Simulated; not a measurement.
**Geometry relaxation of W5S8 (part 1 of 3)**

The run: geometry relaxation of W5S8 (defect cell, 13 atoms in the cell). Method and program: DFT PBE, scalar-relativistic, plane waves, PAW, no spin polarisation.

The structure derives from a Materials Project entry. It belongs to a series of runs on one base structure; here: W interstitial, charge +0, atoms relaxed. Figures and captions count atoms from 1; the log counts them from 0 in places.

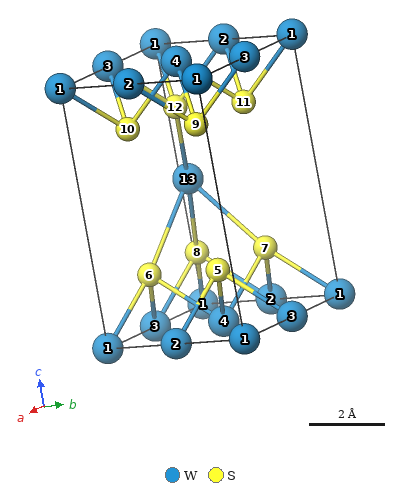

The input geometry (ball-and-stick view of the cell of the calculation, seen slightly off an axis; atoms are numbered from 1 in the order of the input). An atom can appear more than once, as a periodic image.

The input
```yaml
crystal:
  lattice:
    - [3.1877473365, 5.5213403485, 0.0]
    - [-3.1877473365, 5.5213403485, 0.0]
    - [0.0, 3.6808935657, 7.4744489262]
  atoms:
    - { symbol: W, position: [0.9993225508, 0.9993225508, 0.0020323476] }
    - { symbol: W, position: [0.9993225508, 0.4993225508, 0.0020323476] }
    - { symbol: W, position: [0.4993225508, 0.9993225508, 0.0020323476] }
    - { symbol: W, position: [0.4993225508, 0.4993225508, 0.0020323476] }
    - { symbol: S, position: [0.5959257252, 0.5959257252, 0.2122228244] }
    - { symbol: S, position: [0.5959257252, 0.0959257252, 0.2122228244] }
    - { symbol: S, position: [0.0959257252, 0.5959257252, 0.2122228244] }
    - { symbol: S, position: [0.0959257252, 0.0959257252, 0.2122228244] }
    - { symbol: S, position: [0.736051724, 0.736051724, 0.791844828] }
    - { symbol: S, position: [0.736051724, 0.236051724, 0.791844828] }
    - { symbol: S, position: [0.236051724, 0.736051724, 0.791844828] }
    - { symbol: S, position: [0.236051724, 0.236051724, 0.791844828] }
    - { symbol: W, position: [0.1531346256, 0.1709308094, 0.5031810444] }
basis:
  ecutwfc: 420
  xc_grid: 2
kpoints:
  mp_grid: { grid: [3, 3, 3], shift: [0.0, 0.0, 0.0] }
hamiltonian:
  xc: pbe
scf:
  occupations: { method: gaussian, width: 0.02 }
output:
  forces: true
  stress: false
  eigenvalues: true
  write_density: true
  write_potential: true
  elf: true
  volumetric_format: npy
relax:
  adjacent_minimum: "off"
  f_tol: 0.02
  max_steps: 60
```

Run as:
```bash
dft run input.yaml --threads 4 --pin off --max-ram 10240MiB --backend cpu --events-out ev --progress --plain --runs-dir out
```

The program's output
```
Engine: dft, aarch64-unknown-linux-gnu
Pseudopotentials: kind: paw
Pseudopotential: W, paw, valence charge 14, recommended cutoff 420 eV (normal), W.paw
Pseudopotential: S, paw, valence charge 6, recommended cutoff 420 eV (normal), S.paw
Functional definition: PBE
  parameter kappa = 0.804
  parameter beta = 0.06672455060314922
  exchange = pbe_x(kappa = kappa, mu = beta*pi^2/3)
  correlation = pbe_c(beta = beta)
Crystal: 13 atoms, lattice volume = 263.110 Å³
Basis set: ecut = 420 eV, 5185 PW (Γ), exchange–correlation on 90×90×120 points (8 copies of the dense FFT grid, shifted against one another)
Bands: 72, of which v1, the nominal top of the filled ones, is band 59 counted from 1 (58 counted from 0)
Symmetry: 1 space group operations
Space group: P1 (ITA 1), of the structure as read, at distance tolerance 6.4e-5 Å
k-points: 14 of 27 (time reversal used)
Non-local potential: W, projectors of the file, l = 0: 3, l = 1: 2, l = 2: 2, l = 3: 1
Non-local potential: S, projectors of the file, l = 0: 2, l = 1: 2, l = 2: 2
PAW form: soft (Blöchl's): semilocal exchange-correlation on the pseudo side does not see the compensation charge
PAW one-centre angular grid: W, 590 points (default); XC on 64 Gauss nodes
PAW one-centre angular grid: S, 110 points (default); XC on 64 Gauss nodes
Initial density: superposition of atomic densities (neutral atoms: chi_scale 0, normalization atom), corrected by the library's trained network
Initial wavefunctions: pseudopotential atomic-orbital guess
Functional: x = pbe(κ = 0.804, μ = 0.2195149727645171), c = pbe(β = 0.06672455060314922)
SCF iter   1: F=—  HF=-59143.241226 eV  |F-HF|=—  |Δ(HF+E_count)|=         —  Δρ=2.34e-2  dr2=4.42e0  ethr=1.77e-3  ⟨swp⟩=7.7  Hψ=4011  notcnv=0  defer=9
preconditioner: auto → LDOS  [metal: Δε(μ)=0.002 eV  Ē_g=7.658 eV  σ=0.020 eV  W_gap=0.05  n_scr=64 (ndim 8)  ℏωp=20.2 eV  f_vac=0.105  D(μ)=20.19/eV (n_scr^D=218)  β→1.0]
SCF iter   2: F=—  HF=-59143.094413 eV  |F-HF|=—  |Δ(HF+E_count)|=   1.47e-1  Δρ=2.05e-2  dr2=1.23e0  ethr=1.77e-3  ⟨swp⟩=2.0  Hψ=1271  notcnv=0  defer=63
SCF iter   3: F=—  HF=-59142.959177 eV  |F-HF|=—  |Δ(HF+E_count)|=   1.35e-1  Δρ=8.43e-3  dr2=4.68e-1  ethr=1.05e-3  ⟨swp⟩=2.0  Hψ=1043  notcnv=0  defer=79
SCF iter   4: F=—  HF=-59142.940571 eV  |F-HF|=—  |Δ(HF+E_count)|=   1.86e-2  Δρ=5.89e-3  dr2=7.51e-2  ethr=3.96e-4  ⟨swp⟩=2.0  Hψ=1094  notcnv=0  defer=79
SCF iter   5: F=—  HF=-59142.938789 eV  |F-HF|=—  |Δ(HF+E_count)|=   1.78e-3  Δρ=2.91e-3  dr2=3.19e-2  ethr=6.37e-5  ⟨swp⟩=2.2  Hψ=1246  notcnv=0  defer=67
SCF iter   6: F=—  HF=-59142.938192 eV  |F-HF|=—  |Δ(HF+E_count)|=   5.97e-4  Δρ=9.90e-4  dr2=3.13e-3  ethr=2.70e-5  ⟨swp⟩=2.0  Hψ=990  notcnv=0  defer=67
SCF iter   7: F=—  HF=-59142.938885 eV  |F-HF|=—  |Δ(HF+E_count)|=   6.93e-4  Δρ=3.01e-4  dr2=2.17e-4  ethr=2.66e-6  ⟨swp⟩=2.0  Hψ=1203  notcnv=0  defer=67
SCF iter   8: F=—  HF=-59142.939004 eV  |F-HF|=—  |Δ(HF+E_count)|=   1.20e-4  Δρ=2.42e-4  dr2=1.44e-4  ethr=1.84e-7  ⟨swp⟩=2.0  Hψ=1391  notcnv=0  defer=67
SCF iter   9: F=—  HF=-59142.939010 eV  |F-HF|=—  |Δ(HF+E_count)|=   5.10e-6  Δρ=6.46e-5  dr2=1.50e-5  ethr=1.22e-7  ⟨swp⟩=2.0  Hψ=985  notcnv=0  defer=67
SCF iter  10: F=-59142.939014 eV  HF=-59142.939015 eV  |F-HF|=5.24e-7  |Δ(HF+E_count)|=   4.94e-6  Δρ=2.62e-5  dr2=1.96e-6  ethr=8.47e-9  ⟨swp⟩=20.1  Hψ=9538  notcnv=0
SCF 1 converged in 10 iterations: F = -59142.939014 eV  dr2 = 1.96e-6
  greatest PAW one-centre occupation: 1.000 electrons in one spin orbital (limit 2), on the W atom at site 3 (counted from 0), in its partial waves of l = 0
relax step   1: F+E_penalty+E_count = -59142.93901398 eV  Δ(F+E_penalty+E_count) = +0.000e0 eV  max|allowed force component| = 1.525e0 eV/Å  Δτ_max = 0.0000 Å  (10 SCF iters, dr2 threshold 1.00e-5 eV, accepted)
Initial density: handed on by an earlier stage of this run
Initial wavefunctions: those handed on with the density
iter 1 solved again at ethr=4.76e-4 eV; its pass at ethr=3.10e-3 eV (dr2=5.62e-1 eV) is discarded
SCF iter   1: F=—  HF=-59143.890177 eV  |F-HF|=—  |Δ(HF+E_count)|=         —  Δρ=1.71e-2  dr2=5.67e-1  ethr=4.76e-4  ⟨swp⟩=1.0  Hψ=3843  notcnv=0  defer=78
preconditioner: auto → LDOS  [metal: Δε(μ)=0.019 eV  Ē_g=7.671 eV  σ=0.020 eV  W_gap=0.49  n_scr=64 (ndim 8)  ℏωp=20.2 eV  f_vac=0.103  D(μ)=14.25/eV (n_scr^D=132)  β→1.0]
SCF iter   2: F=—  HF=-59143.871011 eV  |F-HF|=—  |Δ(HF+E_count)|=   1.92e-2  Δρ=5.68e-3  dr2=1.60e-1  ethr=4.76e-4  ⟨swp⟩=3.0  Hψ=1707  notcnv=0  defer=78
SCF iter   3: F=—  HF=-59143.844380 eV  |F-HF|=—  |Δ(HF+E_count)|=   2.66e-2  Δρ=3.40e-3  dr2=4.86e-2  ethr=1.35e-4  ⟨swp⟩=3.0  Hψ=1711  notcnv=0  defer=81
SCF iter   4: F=—  HF=-59143.834762 eV  |F-HF|=—  |Δ(HF+E_count)|=   9.62e-3  Δρ=9.59e-4  dr2=5.23e-3  ethr=4.12e-5  ⟨swp⟩=2.0  Hψ=1542  notcnv=0  defer=82
SCF iter   5: F=—  HF=-59143.833900 eV  |F-HF|=—  |Δ(HF+E_count)|=   8.62e-4  Δρ=4.42e-4  dr2=1.09e-3  ethr=4.43e-6  ⟨swp⟩=2.0  Hψ=1516  notcnv=0  defer=82
SCF iter   6: F=—  HF=-59143.833888 eV  |F-HF|=—  |Δ(HF+E_count)|=   1.25e-5  Δρ=1.86e-4  dr2=2.31e-4  ethr=9.28e-7  ⟨swp⟩=2.0  Hψ=969  notcnv=0  defer=82
SCF iter   7: F=-59143.833850 eV  HF=-59143.833889 eV  |F-HF|=3.93e-5  |Δ(HF+E_count)|=   1.32e-6  Δρ=9.72e-5  dr2=5.37e-5  ethr=8.47e-8  ⟨swp⟩=19.4  Hψ=10442  notcnv=0
SCF 2 converged in 7 iterations: F = -59143.833850 eV  dr2 = 5.37e-5
relax step   2: F+E_penalty+E_count = -59143.83384973 eV  Δ(F+E_penalty+E_count) = -8.948e-1 eV  max|allowed force component| = 6.594e-1 eV/Å  Δτ_max = 0.1977 Å  (7 SCF iters, dr2 threshold 1.00e-4 eV, accepted)
SCF iter   1: F=—  HF=-59143.955970 eV  |F-HF|=—  |Δ(HF+E_count)|=         —  Δρ=4.79e-3  dr2=5.50e-2  ethr=3.08e-4  ⟨swp⟩=4.0  Hψ=2157  notcnv=0  defer=90
preconditioner: auto → LDOS  [metal: Δε(μ)=0.014 eV  Ē_g=7.652 eV  σ=0.020 eV  W_gap=0.36  n_scr=64 (ndim 8)  ℏωp=20.2 eV  f_vac=0.103  D(μ)=14.42/eV (n_scr^D=132)  β→1.0]
SCF iter   2: F=—  HF=-59143.951933 eV  |F-HF|=—  |Δ(HF+E_count)|=   4.04e-3  Δρ=2.21e-3  dr2=3.17e-2  ethr=4.66e-5  ⟨swp⟩=3.0  Hψ=1918  notcnv=0  defer=90
SCF iter   3: F=—  HF=-59143.948773 eV  |F-HF|=—  |Δ(HF+E_count)|=   3.16e-3  Δρ=1.20e-3  dr2=9.49e-3  ethr=2.68e-5  ⟨swp⟩=2.0  Hψ=1598  notcnv=0  defer=90
SCF iter   4: F=—  HF=-59143.948095 eV  |F-HF|=—  |Δ(HF+E_count)|=   6.79e-4  Δρ=7.77e-4  dr2=5.31e-3  ethr=8.04e-6  ⟨swp⟩=2.0  Hψ=1352  notcnv=0  defer=90
SCF iter   5: F=—  HF=-59143.947843 eV  |F-HF|=—  |Δ(HF+E_count)|=   2.52e-4  Δρ=4.04e-4  dr2=1.08e-3  ethr=4.50e-6  ⟨swp⟩=2.0  Hψ=956  notcnv=0  defer=90
SCF iter   6: F=—  HF=-59143.947761 eV  |F-HF|=—  |Δ(HF+E_count)|=   8.15e-5  Δρ=1.78e-4  dr2=1.25e-4  ethr=9.14e-7  ⟨swp⟩=2.0  Hψ=961  notcnv=0  defer=90
SCF iter   7: F=—  HF=-59143.947756 eV  |F-HF|=—  |Δ(HF+E_count)|=   4.71e-6  Δρ=8.30e-5  dr2=3.01e-5  ethr=1.06e-7  ⟨swp⟩=2.0  Hψ=1301  notcnv=0  defer=90
SCF iter   8: F=-59143.947755 eV  HF=-59143.947757 eV  |F-HF|=2.35e-6  |Δ(HF+E_count)|=   5.03e-7  Δρ=2.89e-5  dr2=4.51e-6  ethr=2.30e-8  ⟨swp⟩=20.9  Hψ=9631  notcnv=0
SCF 3 converged in 8 iterations: F = -59143.947755 eV  dr2 = 4.51e-6
relax step   3: F+E_penalty+E_count = -59143.94775454 eV  Δ(F+E_penalty+E_count) = -1.139e-1 eV  max|allowed force component| = 8.130e-1 eV/Å  Δτ_max = 0.0535 Å  (8 SCF iters, dr2 threshold 2.72e-5 eV, accepted)
SCF iter   1: F=—  HF=-59144.130089 eV  |F-HF|=—  |Δ(HF+E_count)|=         —  Δρ=1.18e-2  dr2=3.46e-1  ethr=1.11e-3  ⟨swp⟩=4.5  Hψ=2187  notcnv=0  defer=89
preconditioner: auto → LDOS  [metal: Δε(μ)=0.002 eV  Ē_g=7.693 eV  σ=0.020 eV  W_gap=0.07  n_scr=64 (ndim 8)  ℏωp=20.2 eV  f_vac=0.105  D(μ)=26.26/eV (n_scr^D=340)  β→1.0]
SCF iter   2: F=—  HF=-59144.118698 eV  |F-HF|=—  |Δ(HF+E_count)|=   1.14e-2  Δρ=6.34e-3  dr2=2.95e-1  ethr=2.93e-4  ⟨swp⟩=3.0  Hψ=1923  notcnv=0  defer=89
SCF iter   3: F=—  HF=-59144.089349 eV  |F-HF|=—  |Δ(HF+E_count)|=   2.93e-2  Δρ=3.70e-3  dr2=6.81e-2  ethr=2.50e-4  ⟨swp⟩=2.8  Hψ=1610  notcnv=0  defer=89
SCF iter   4: F=—  HF=-59144.089129 eV  |F-HF|=—  |Δ(HF+E_count)|=   2.19e-4  Δρ=3.31e-3  dr2=1.04e-1  ethr=5.77e-5  ⟨swp⟩=2.0  Hψ=1138  notcnv=0  defer=89
SCF iter   5: F=—  HF=-59144.085756 eV  |F-HF|=—  |Δ(HF+E_count)|=   3.37e-3  Δρ=2.44e-3  dr2=5.31e-2  ethr=5.77e-5  ⟨swp⟩=2.0  Hψ=992  notcnv=0  defer=89
SCF iter   6: F=—  HF=-59144.083509 eV  |F-HF|=—  |Δ(HF+E_count)|=   2.25e-3  Δρ=1.63e-3  dr2=2.35e-2  ethr=4.50e-5  ⟨swp⟩=1.6  Hψ=931  notcnv=0  defer=89
SCF iter   7: F=—  HF=-59144.082563 eV  |F-HF|=—  |Δ(HF+E_count)|=   9.46e-4  Δρ=1.02e-3  dr2=8.88e-3  ethr=1.99e-5  ⟨swp⟩=2.0  Hψ=947  notcnv=0  defer=89
SCF iter   8: F=—  HF=-59144.082117 eV  |F-HF|=—  |Δ(HF+E_count)|=   4.46e-4  Δρ=5.46e-4  dr2=2.54e-3  ethr=7.53e-6  ⟨swp⟩=1.6  Hψ=979  notcnv=0  defer=89
SCF iter   9: F=—  HF=-59144.081989 eV  |F-HF|=—  |Δ(HF+E_count)|=   1.28e-4  Δρ=2.70e-4  dr2=5.16e-4  ethr=2.15e-6  ⟨swp⟩=1.9  Hψ=983  notcnv=0  defer=89
SCF iter  10: F=—  HF=-59144.081976 eV  |F-HF|=—  |Δ(HF+E_count)|=   1.35e-5  Δρ=1.19e-4  dr2=9.79e-5  ethr=8.47e-8  ⟨swp⟩=20.1  Hψ=10419  notcnv=0
SCF iter  11: F=-59144.081968 eV  HF=-59144.081977 eV  |F-HF|=9.45e-6  |Δ(HF+E_count)|=   1.49e-6  Δρ=4.67e-5  dr2=1.53e-5  ethr=8.30e-8  ⟨swp⟩=14.0  Hψ=8911  notcnv=0
SCF 4 converged in 11 iterations: F = -59144.081968 eV  dr2 = 1.53e-5
  Residual-converged pass: ⟨swp⟩=1.0  Hψ=1064  notcnv=0  max |occ|·‖R‖ = 7.0e-9 eV (tolerance 1.0e-8 eV)  dr2=1.53e-5  dr2_onsite=1.03e-7  max |Δocc| = 7.5e-10
  greatest PAW one-centre occupation: 1.000 electrons in one spin orbital (limit 2), on the W atom at site 1 (counted from 0), in its partial waves of l = 0
relax step   4: F+E_penalty+E_count = -59144.08196783 eV  Δ(F+E_penalty+E_count) = -1.342e-1 eV  max|allowed force component| = 8.438e-1 eV/Å  Δτ_max = 0.1567 Å  (11 SCF iters, dr2 threshold 1.00e-4 eV, accepted)
iter 1 solved again at ethr=6.46e-4 eV; its pass at ethr=3.10e-3 eV (dr2=7.63e-1 eV) is discarded
SCF iter   1: F=—  HF=-59144.415627 eV  |F-HF|=—  |Δ(HF+E_count)|=         —  Δρ=1.53e-2  dr2=7.28e-1  ethr=6.46e-4  ⟨swp⟩=2.2  Hψ=3432  notcnv=0  defer=80
preconditioner: auto → LDOS  [metal: Δε(μ)=0.015 eV  Ē_g=7.793 eV  σ=0.020 eV  W_gap=0.39  n_scr=64 (ndim 8)  ℏωp=20.2 eV  f_vac=0.108  D(μ)=18.80/eV (n_scr^D=212)  β→1.0]
SCF iter   2: F=—  HF=-59144.406004 eV  |F-HF|=—  |Δ(HF+E_count)|=   9.62e-3  Δρ=1.01e-2  dr2=4.19e-1  ethr=6.17e-4  ⟨swp⟩=3.0  Hψ=1882  notcnv=0  defer=80
SCF iter   3: F=—  HF=-59144.324308 eV  |F-HF|=—  |Δ(HF+E_count)|=   8.17e-2  Δρ=4.45e-3  dr2=5.01e-2  ethr=3.55e-4  ⟨swp⟩=3.0  Hψ=1879  notcnv=0  defer=80
SCF iter   4: F=—  HF=-59144.315142 eV  |F-HF|=—  |Δ(HF+E_count)|=   9.17e-3  Δρ=1.19e-3  dr2=9.76e-3  ethr=4.25e-5  ⟨swp⟩=2.8  Hψ=2017  notcnv=0  defer=75
SCF iter   5: F=—  HF=-59144.313846 eV  |F-HF|=—  |Δ(HF+E_count)|=   1.30e-3  Δρ=5.94e-4  dr2=1.86e-3  ethr=8.27e-6  ⟨swp⟩=2.0  Hψ=1515  notcnv=0  defer=75
SCF iter   6: F=—  HF=-59144.313705 eV  |F-HF|=—  |Δ(HF+E_count)|=   1.42e-4  Δρ=2.66e-4  dr2=4.99e-4  ethr=1.58e-6  ⟨swp⟩=2.0  Hψ=1230  notcnv=0  defer=75
SCF iter   7: F=—  HF=-59144.313637 eV  |F-HF|=—  |Δ(HF+E_count)|=   6.84e-5  Δρ=1.28e-4  dr2=9.35e-5  ethr=8.47e-8  ⟨swp⟩=19.9  Hψ=10933  notcnv=0
SCF iter   8: F=-59144.313613 eV  HF=-59144.313623 eV  |F-HF|=9.44e-6  |Δ(HF+E_count)|=   1.37e-5  Δρ=4.12e-5  dr2=1.22e-5  ethr=7.92e-8  ⟨swp⟩=14.0  Hψ=10593  notcnv=0
SCF 5 converged in 8 iterations: F = -59144.313613 eV  dr2 = 1.22e-5
relax step   5: F+E_penalty+E_count = -59144.31361347 eV  Δ(F+E_penalty+E_count) = -2.316e-1 eV  max|allowed force component| = 6.061e-1 eV/Å  Δτ_max = 0.1936 Å  (8 SCF iters, dr2 threshold 1.00e-4 eV, accepted)
iter 1 solved again at ethr=5.02e-4 eV; its pass at ethr=3.10e-3 eV (dr2=5.92e-1 eV) is discarded
SCF iter   1: F=—  HF=-59144.531301 eV  |F-HF|=—  |Δ(HF+E_count)|=         —  Δρ=1.36e-2  dr2=5.75e-1  ethr=5.02e-4  ⟨swp⟩=1.8  Hψ=3495  notcnv=0  defer=97
preconditioner: auto → LDOS  [metal: Δε(μ)=0.015 eV  Ē_g=7.862 eV  σ=0.020 eV  W_gap=0.36  n_scr=64 (ndim 8)  ℏωp=20.2 eV  f_vac=0.111  D(μ)=16.62/eV (n_scr^D=182)  β→1.0]
SCF iter   2: F=—  HF=-59144.509399 eV  |F-HF|=—  |Δ(HF+E_count)|=   2.19e-2  Δρ=7.80e-3  dr2=4.17e-1  ethr=4.87e-4  ⟨swp⟩=3.1  Hψ=1643  notcnv=0  defer=97
SCF iter   3: F=—  HF=-59144.439336 eV  |F-HF|=—  |Δ(HF+E_count)|=   7.01e-2  Δρ=3.73e-3  dr2=1.22e-1  ethr=3.53e-4  ⟨swp⟩=3.0  Hψ=1630  notcnv=0  defer=97
SCF iter   4: F=—  HF=-59144.432343 eV  |F-HF|=—  |Δ(HF+E_count)|=   6.99e-3  Δρ=2.38e-3  dr2=4.85e-2  ethr=1.04e-4  ⟨swp⟩=2.0  Hψ=1107  notcnv=0  defer=97
SCF iter   5: F=—  HF=-59144.428841 eV  |F-HF|=—  |Δ(HF+E_count)|=   3.50e-3  Δρ=1.39e-3  dr2=1.57e-2  ethr=4.11e-5  ⟨swp⟩=2.4  Hψ=1424  notcnv=0  defer=98
SCF iter   6: F=—  HF=-59144.427162 eV  |F-HF|=—  |Δ(HF+E_count)|=   1.68e-3  Δρ=4.63e-4  dr2=1.12e-3  ethr=1.33e-5  ⟨swp⟩=2.0  Hψ=1328  notcnv=0  defer=98
SCF iter   7: F=—  HF=-59144.427228 eV  |F-HF|=—  |Δ(HF+E_count)|=   6.65e-5  Δρ=1.89e-4  dr2=1.84e-4  ethr=9.47e-7  ⟨swp⟩=2.2  Hψ=1292  notcnv=0  defer=98
SCF iter   8: F=—  HF=-59144.427233 eV  |F-HF|=—  |Δ(HF+E_count)|=   5.11e-6  Δρ=1.06e-4  dr2=5.61e-5  ethr=8.47e-8  ⟨swp⟩=19.4  Hψ=10345  notcnv=0
SCF iter   9: F=-59144.427218 eV  HF=-59144.427230 eV  |F-HF|=1.18e-5  |Δ(HF+E_count)|=   3.84e-6  Δρ=5.15e-5  dr2=1.44e-5  ethr=4.75e-8  ⟨swp⟩=14.0  Hψ=9226  notcnv=0
SCF 6 converged in 9 iterations: F = -59144.427218 eV  dr2 = 1.44e-5
  Residual-converged pass: ⟨swp⟩=1.0  Hψ=1064  notcnv=0  max |occ|·‖R‖ = 7.1e-9 eV (tolerance 1.0e-8 eV)  dr2=1.44e-5  dr2_onsite=1.88e-7  max |Δocc| = 4.2e-10
relax step   6: F+E_penalty+E_count = -59144.42721781 eV  Δ(F+E_penalty+E_count) = -1.136e-1 eV  max|allowed force component| = 7.917e-1 eV/Å  Δτ_max = 0.1958 Å  (9 SCF iters, dr2 threshold 1.00e-4 eV, accepted)
```

The PBE relaxation behind this (13 atoms in its input) took 97 s on 4 threads of Arm Neoverse V2, with a peak memory of 0.82 GiB. The host was shared, and the program was a development build.
